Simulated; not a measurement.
# C2H6AlCl2N: a spread of methods and bases

Aim: run C2H6AlCl2N under a spread of inputs, and see what each costs and gives.

Program: an electronic-structure code, Gaussian basis. Level of theory: the settings change from run to run. These are calculated values, not measurements.

## (1) The relaxed structure

The structure was relaxed beforehand with PBE0-D4 in a triple-zeta def2 set.

SMILES `C[N](C)[Al]([Cl])[Cl]`, 12 atoms, charge 0, spin multiplicity 1.

Atoms are counted from 1 here; the program's logs count them from 0.

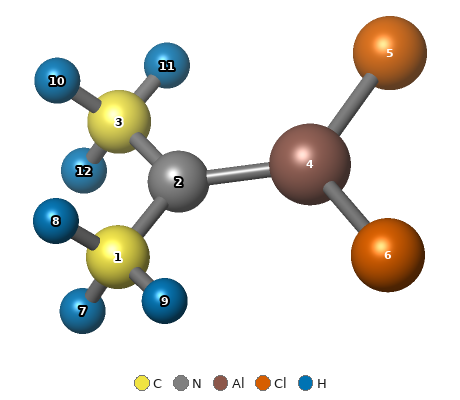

The geometry (carbon yellow, nitrogen grey, aluminium brown, chlorine orange, hydrogen blue); atoms are numbered from 1 in the order of the file.

## (2) wB97X/aug-pcseg-2

Input file in.yaml:

```yaml
crystal:
  periodic: [false, false, false]
  atoms:
    - {symbol: C, position_ang: [-1.295085, -0.507966, -0.300813]}
    - {symbol: N, position_ang: [0.011583, 0.025547, 0.011235]}
    - {symbol: C, position_ang: [1.058535, -0.964157, -0.106095]}
    - {symbol: Al, position_ang: [0.295477, 1.690846, 0.480937]}
    - {symbol: Cl, position_ang: [2.226425, 2.348633, 0.911674]}
    - {symbol: Cl, position_ang: [-1.294593, 3.032743, 0.614263]}
    - {symbol: H, position_ang: [-1.557614, -1.335319, 0.372194]}
    - {symbol: H, position_ang: [-1.331385, -0.895080, -1.328034]}
    - {symbol: H, position_ang: [-2.064356, 0.260381, -0.204223]}
    - {symbol: H, position_ang: [1.110862, -1.368250, -1.126066]}
    - {symbol: H, position_ang: [2.032248, -0.533685, 0.134823]}
    - {symbol: H, position_ang: [0.885002, -1.808893, 0.574105]}
basis:
  gaussian: {orbitals: aug-pcseg-2}
hamiltonian: {xc: {name: wB97X}}
output: {forces: true}
```

The run is started by

```
dft run in.yaml --threads 4 --pin off --events-out ev --progress --plain --max-ram 11315MiB
```

The program printed:

```text
Functional definition: wB97X
  name "wB97X"
  cite "Chai & Head-Gordon, J. Chem. Phys. 128, 084106 (2008) doi:10.1063/1.2834918"
  cite "Becke, J. Chem. Phys. 107, 8554 (1997) doi:10.1063/1.475007"
  parameter omega = 0.3/bohr
  parameter cx = 0.157706
  parameter cx1 = 0.726479
  parameter cx2 = 1.04760
  parameter cx3 = -5.70635
  parameter cx4 = 13.2794
  parameter css1 = -4.33879
  parameter css2 = 18.2308
  parameter css3 = -31.7430
  parameter css4 = 17.2901
  parameter cos1 = 2.37031
  parameter cos2 = -11.3995
  parameter cos3 = 6.58405
  parameter cos4 = -3.78132
  # The coefficients of nought are those of the uniform gas.
  exchange = spin_sum(e_x_unif_sr(omega)*poly(b97_u_x, 1 - cx, cx1, cx2, cx3, cx4)) + cx*exact_x_sr(omega)
      + exact_x_lr(omega)
  correlation = spin_sum(e_c_pw_same_spin*poly(b97_u_same, 1, css1, css2, css3, css4))
      + integral(e_c_pw_opposite_spin*poly(b97_u_opposite, 1, cos1, cos2, cos3, cos4))
1935 factors; their error is unknown
752 factors; integrals over basis functions are off by at most 3.2e-5 eV
mean field evaluation 1: about -35303.6693 eV, gradient 5.6e1 eV
mean field evaluation 2: about -35303.6333 eV, gradient 5.8e1 eV
mean field evaluation 4: about -35310.6922 eV, gradient 2.4e0 eV
mean field evaluation 8: about -35310.7119 eV, gradient 1.3e-1 eV
mean field evaluation 16: about -35310.7821 eV, gradient 4.9e-4 eV
mean field -35310.78207140 eV, -1297.6473066163 hartree, gradient 4.1e-5 eV, S^2 0.000000; 0 other end points of the search recorded, 0 dependent functions left out
the calculation of the forces begins
reference -35310.78200019 eV, -1297.6473039995 hartree; 36, 36 occupied and 390, 390 virtual orbitals, 1935 factors
Total energy: -35310.78200019 eV, -1297.6473039995 hartree
Atom 0 at    -1.295085    -0.507966    -0.300813 Å, force    -0.189884    -0.119102    -0.056145 eV/Å
Atom 1 at     0.011583     0.025547     0.011235 Å, force     0.042633     0.250145     0.070556 eV/Å
Atom 2 at     1.058535    -0.964157    -0.106095 Å, force     0.138423    -0.182796    -0.028870 eV/Å
Atom 3 at     0.295477     1.690846     0.480937 Å, force     0.000760     0.004463     0.001248 eV/Å
Atom 4 at     2.226425     2.348633     0.911674 Å, force    -0.078425    -0.018016    -0.015662 eV/Å
Atom 5 at    -1.294593     3.032743     0.614263 Å, force     0.067449    -0.046547    -0.002616 eV/Å
Atom 6 at    -1.557614    -1.335319     0.372194 Å, force     0.020793     0.064858    -0.048990 eV/Å
Atom 7 at    -1.331385    -0.895080    -1.328034 Å, force     0.004095     0.032278     0.077188 eV/Å
Atom 8 at    -2.064356     0.260381    -0.204223 Å, force     0.026468    -0.049273    -0.009310 eV/Å
Atom 9 at     1.110862    -1.368250    -1.126066 Å, force    -0.003923     0.033754     0.076729 eV/Å
Atom 10 at     2.032248    -0.533685     0.134823 Å, force    -0.041067    -0.036215    -0.014671 eV/Å
Atom 11 at     0.885002    -1.808893     0.574105 Å, force     0.012679     0.066451    -0.049456 eV/Å
Dipole moment:    -0.077019    -0.451799    -0.127413 e Å
```

Run time: 18 s. Hardware: 4 threads of Intel Xeon 6975P-C, shared host; peak memory 3.1 GiB.

Largest force 0.263 eV/Å, dipole 2.28 D.

## (3) SVWN5/def2-TZVPD

This run has the search for lower states set to off.

Edit in.yaml of step 2 so:

```diff
@@ -16,4 +16,4 @@
 basis:
-  gaussian: {orbitals: aug-pcseg-2}
-hamiltonian: {xc: {name: wB97X}}
-output: {forces: true}
+  gaussian: {orbitals: def2-TZVPD}
+hamiltonian: {xc: {name: SVWN5}}
+scf: {lower_state_search: off}
```

The command is unchanged.

The program printed:

```text
Functional definition: SVWN5
  name "SVWN5"
  cite "Dirac, Proc. Camb. Phil. Soc. 26, 376 (1930) doi:10.1017/S0305004100016108"
  cite "Slater, Phys. Rev. 81, 385 (1951) doi:10.1103/PhysRev.81.385"
  cite "Vosko, Wilk & Nusair, Can. J. Phys. 58, 1200 (1980) doi:10.1139/p80-159"
  exchange = slater_x
  correlation = vwn5_c
these checks for a lower state are left out or cut short: stability, starts, cluster_reference, orbital_swaps, neighbouring_geometries, increment
1657 factors; their error is unknown
mean field evaluation 1: about -35153.0597 eV, gradient 8.5e1 eV
mean field evaluation 2: about -35057.7451 eV, gradient 1.9e2 eV
mean field evaluation 4: about -35168.9198 eV, gradient 2.2e1 eV
mean field evaluation 8: about -35169.7535 eV, gradient 1.9e-1 eV
mean field evaluation 16: about -35169.7093 eV, gradient 1.3e-4 eV
mean field -35169.70934623 eV, -1292.4629795888 hartree, gradient 7.1e-6 eV, S^2 0.000000; 0 other end points of the search recorded, 0 dependent functions left out
reference -35169.70941553 eV, -1292.4629821355 hartree; 36, 36 occupied and 264, 264 virtual orbitals, 1657 factors
Total energy: -35169.70941553 eV, -1292.4629821355 hartree
Checks for a lower state left out: stability, starts, cluster_reference, orbital_swaps, neighbouring_geometries, increment
```

It took 1.1 s on 4 threads of Intel Xeon 6975P-C, shared host.

## (4) B3LYP/cc-pVDZ

Options: D3(BJ) dispersion, high accuracy.

Edit in.yaml of step 3 so:

```diff
@@ -16,4 +16,5 @@
 basis:
-  gaussian: {orbitals: def2-TZVPD}
-hamiltonian: {xc: {name: SVWN5}}
-scf: {lower_state_search: off}
+  gaussian: {orbitals: cc-pVDZ}
+hamiltonian: {xc: {name: B3LYP}, dispersion: d3bj}
+accuracy: high
+output: {forces: true}
```

Same command.

The program printed:

```text
Functional definition: B3LYP
  name "B3LYP"
  cite "Stephens, Devlin, Chabalowski & Frisch, J. Phys. Chem. 98, 11623 (1994) doi:10.1021/j100096a001"
  cite "Becke, Phys. Rev. A 38, 3098 (1988) doi:10.1103/PhysRevA.38.3098"
  cite "Lee, Yang & Parr, Phys. Rev. B 37, 785 (1988) doi:10.1103/PhysRevB.37.785"
  cite "Vosko, Wilk & Nusair, Can. J. Phys. 58, 1200 (1980) doi:10.1139/p80-159"
  parameter a0 = 0.2
  parameter ax = 0.72
  parameter ac = 0.81
  exchange = (1 - a0 - ax)*slater_x + ax*b88_x + a0*exact_x
  correlation = (1 - ac)*vwn_rpa_c + ac*lyp_c
3050 factors; integrals over basis functions are off by at most 6.1e-9 eV
mean field evaluation 1: about -35301.3220 eV, gradient 6.0e1 eV
mean field evaluation 2: about -35277.6087 eV, gradient 1.1e2 eV
mean field evaluation 4: about -35309.9060 eV, gradient 5.5e0 eV
mean field evaluation 8: about -35310.1802 eV, gradient 7.5e-1 eV
mean field evaluation 16: about -35310.1821 eV, gradient 7.9e-6 eV
mean field -35310.18206087 eV, -1297.6252566359 hartree, gradient 1.2e-8 eV, S^2 0.000000; 0 other end points of the search recorded, 0 dependent functions left out
the calculation of the forces begins
reference -35310.18210956 eV, -1297.6252584252 hartree; 36, 36 occupied and 90, 90 virtual orbitals, 3050 factors
Total energy: -35310.74395735 eV, -1297.6459059505 hartree
Atom 0 at    -1.295085    -0.507966    -0.300813 Å, force    -0.091457     0.025894    -0.005548 eV/Å
Atom 1 at     0.011583     0.025547     0.011235 Å, force    -0.036161    -0.212113    -0.059895 eV/Å
Atom 2 at     1.058535    -0.964157    -0.106095 Å, force     0.094148    -0.010170     0.010043 eV/Å
Atom 3 at     0.295477     1.690846     0.480937 Å, force     0.005095     0.029862     0.008407 eV/Å
Atom 4 at     2.226425     2.348633     0.911674 Å, force     0.586303     0.199970     0.130405 eV/Å
Atom 5 at    -1.294593     3.032743     0.614263 Å, force    -0.482722     0.407473     0.040866 eV/Å
Atom 6 at    -1.557614    -1.335319     0.372194 Å, force    -0.081295    -0.245123     0.176805 eV/Å
Atom 7 at    -1.331385    -0.895080    -1.328034 Å, force    -0.019580    -0.125094    -0.286342 eV/Å
Atom 8 at    -2.064356     0.260381    -0.204223 Å, force    -0.210368     0.202836     0.024464 eV/Å
Atom 9 at     1.110862    -1.368250    -1.126066 Å, force     0.016921    -0.132181    -0.283147 eV/Å
Atom 10 at     2.032248    -0.533685     0.134823 Å, force     0.263848     0.110875     0.063967 eV/Å
Atom 11 at     0.885002    -1.808893     0.574105 Å, force    -0.044732    -0.252230     0.179975 eV/Å
Dipole moment:    -0.079599    -0.466936    -0.131687 e Å
```

Wall time 4.5 s (4 threads of Intel Xeon 6975P-C, shared host); peak memory 0.72 GiB.

Largest force 0.633 eV/Å, dipole 2.36 D.

## (5) B2GP-PLYP/pcseg-2

This run has density fitting with def2-universal-jkfit, high accuracy.

Edit in.yaml of step 4 so:

```diff
@@ -16,5 +16,4 @@
 basis:
-  gaussian: {orbitals: cc-pVDZ}
-hamiltonian: {xc: {name: B3LYP}, dispersion: d3bj}
+  gaussian: {orbitals: pcseg-2, fitting: {mean_field: def2-universal-jkfit}}
+hamiltonian: {xc: {name: B2GP-PLYP}}
 accuracy: high
-output: {forces: true}
```

The command is unchanged.

The program printed:

```text
Functional definition: B2GP-PLYP
  name "B2GP-PLYP"
  cite "Karton, Tarnopolsky, Lamère, Schatz & Martin, J. Phys. Chem. A 112, 12868 (2008) doi:10.1021/jp801805p"
  cite "Becke, Phys. Rev. A 38, 3098 (1988) doi:10.1103/PhysRevA.38.3098"
  cite "Lee, Yang & Parr, Phys. Rev. B 37, 785 (1988) doi:10.1103/PhysRevB.37.785"
  parameter a = 0.65
  parameter c = 0.36
  exchange = (1 - a)*b88_x + a*exact_x
  correlation = (1 - c)*lyp_c + c*(mp2_os + mp2_ss)
719 factors; integrals over basis functions are off by at most 1.0e0 eV
mean field evaluation 1: about -35276.6984 eV, gradient 5.0e1 eV
mean field evaluation 2: about -35276.6961 eV, gradient 5.0e1 eV
mean field evaluation 4: about -35282.3665 eV, gradient 6.9e0 eV
mean field evaluation 8: about -35282.4627 eV, gradient 8.4e-2 eV
mean field evaluation 16: about -35282.4627 eV, gradient 4.9e-6 eV
mean field -35282.46271484 eV, -1296.6065894582 hartree, gradient 2.4e-8 eV, S^2 0.000000; 0 other end points of the search recorded, 0 dependent functions left out
18 core orbitals not correlated: weight in the atoms' cores, before any rotation towards them, 1.000 or more for the frozen orbitals, at most 0.000 for the correlated occupied ones
reference -35282.46273850 eV, -1296.6065903278 hartree; 18, 18 occupied and 240, 240 virtual orbitals, 719 factors
second order -30.55129803 eV of doubles, -0.00000000 eV of singles
Total energy: -35293.46120579 eV, -1297.0107765456 hartree
```

It took 4.9 s on 4 threads of Intel Xeon 6975P-C, shared host.

## (6) wB97X-V/STO-3G

Edit in.yaml of step 5 so:

```diff
@@ -16,4 +16,4 @@
 basis:
-  gaussian: {orbitals: pcseg-2, fitting: {mean_field: def2-universal-jkfit}}
-hamiltonian: {xc: {name: B2GP-PLYP}}
-accuracy: high
+  gaussian: {orbitals: STO-3G}
+hamiltonian: {xc: {name: wB97X-V}}
+output: {forces: true}
```

Launched as before.

The program printed:

```text
Functional definition: wB97X-V
  name "wB97X-V"
  cite "Mardirossian & Head-Gordon, Phys. Chem. Chem. Phys. 16, 9904 (2014) doi:10.1039/C3CP54374A"
  cite "Becke, J. Chem. Phys. 107, 8554 (1997) doi:10.1063/1.475007"
  cite "Vydrov & Van Voorhis, J. Chem. Phys. 133, 244103 (2010) doi:10.1063/1.3521275"
  parameter omega = 0.3/bohr
  parameter cx = 0.167
  parameter cx1 = 0.603
  parameter cx2 = 1.194
  parameter css0 = 0.556
  parameter css1 = -0.257
  parameter cos0 = 1.219
  parameter cos1 = -1.850
  parameter b = 6.0
  parameter c = 0.01
  exchange = spin_sum(e_x_unif_sr(omega)*poly(b97_u_x, 1 - cx, cx1, cx2)) + cx*exact_x_sr(omega) + exact_x_lr(omega)
  correlation = spin_sum(e_c_pw_same_spin*poly(b97_u_same, css0, css1))
      + integral(e_c_pw_opposite_spin*poly(b97_u_opposite, cos0, cos1)) + vv10(b, c)
586 factors; integrals over basis functions are off by at most 2.7e-5 eV
223 factors; integrals over basis functions are off by at most 1.7e-6 eV
mean field evaluation 1: about -34905.3563 eV, gradient 2.7e1 eV
mean field evaluation 2: about -34907.9076 eV, gradient 1.3e1 eV
mean field evaluation 4: about -34908.3641 eV, gradient 5.8e-1 eV
mean field evaluation 8: about -34908.3230 eV, gradient 7.6e-3 eV
mean field -34908.32300711 eV, -1282.8572088001 hartree, gradient 2.8e-5 eV, S^2 0.000000; 0 other end points of the search recorded, 0 dependent functions left out
the calculation of the forces begins
reference -34908.32300587 eV, -1282.8572087544 hartree; 36, 36 occupied and 12, 12 virtual orbitals, 586 factors
Total energy: -34908.32300587 eV, -1282.8572087544 hartree
Atom 0 at    -1.295085    -0.507966    -0.300813 Å, force    -0.899610    -0.454564    -0.237507 eV/Å
Atom 1 at     0.011583     0.025547     0.011235 Å, force     0.486629     2.854493     0.804683 eV/Å
Atom 2 at     1.058535    -0.964157    -0.106095 Å, force     0.692043    -0.763185    -0.105671 eV/Å
Atom 3 at     0.295477     1.690846     0.480937 Å, force    -0.100828    -0.591340    -0.166688 eV/Å
Atom 4 at     2.226425     2.348633     0.911674 Å, force    -0.436722    -0.212545    -0.114493 eV/Å
Atom 5 at    -1.294593     3.032743     0.614263 Å, force     0.338575    -0.363446    -0.048074 eV/Å
Atom 6 at    -1.557614    -1.335319     0.372194 Å, force    -0.156298    -0.313501     0.188115 eV/Å
Atom 7 at    -1.331385    -0.895080    -1.328034 Å, force    -0.084882    -0.174867    -0.346876 eV/Å
Atom 8 at    -2.064356     0.260381    -0.204223 Å, force    -0.311528     0.353077     0.049865 eV/Å
Atom 9 at     1.110862    -1.368250    -1.126066 Å, force     0.067862    -0.204497    -0.334066 eV/Å
Atom 10 at     2.032248    -0.533685     0.134823 Å, force     0.408123     0.213506     0.109792 eV/Å
Atom 11 at     0.885002    -1.808893     0.574105 Å, force    -0.003363    -0.343133     0.200920 eV/Å
Dipole moment:    -0.113423    -0.665374    -0.187673 e Å
```

Run time: 1.6 s. Hardware: 4 threads of Intel Xeon 6975P-C, shared host.

Largest force 3.005 eV/Å, dipole 3.37 D.

(Continued in part 2 of 2.)
